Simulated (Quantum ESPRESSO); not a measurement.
# Electron bands of ZnO

Zincite (ZnO) in the hexagonal space group P6₃mc, a = 3.348 Å and c = 5.174 Å. The plot shows bands calculated in Quantum ESPRESSO with the PBE functional (a plane-wave cutoff of 1143 eV and 9 × 9 × 4 k-points). Dots are the computed points. Zero is the top of the valence band.

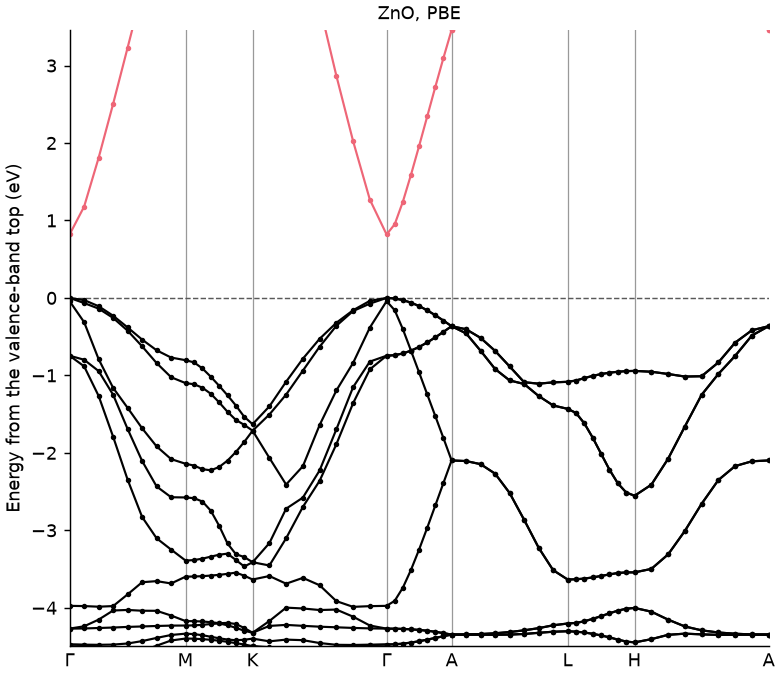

Both band edges lie at Γ on this path. The gap is 0.82 eV and direct on this path, to within 0.01 eV. PBE as a rule gives too small a gap, so the measured one is probably larger.

Run time: 22 s on 4 MPI ranks of Arm Neoverse V1, shared host (Quantum ESPRESSO's pw.x, bands at fixed density, PBE, ZnO, 4 atoms, cutoff 84 Ry). The earlier runs whose files it reads are not counted.

[This study's Quantum ESPRESSO runs used version 7.5.]
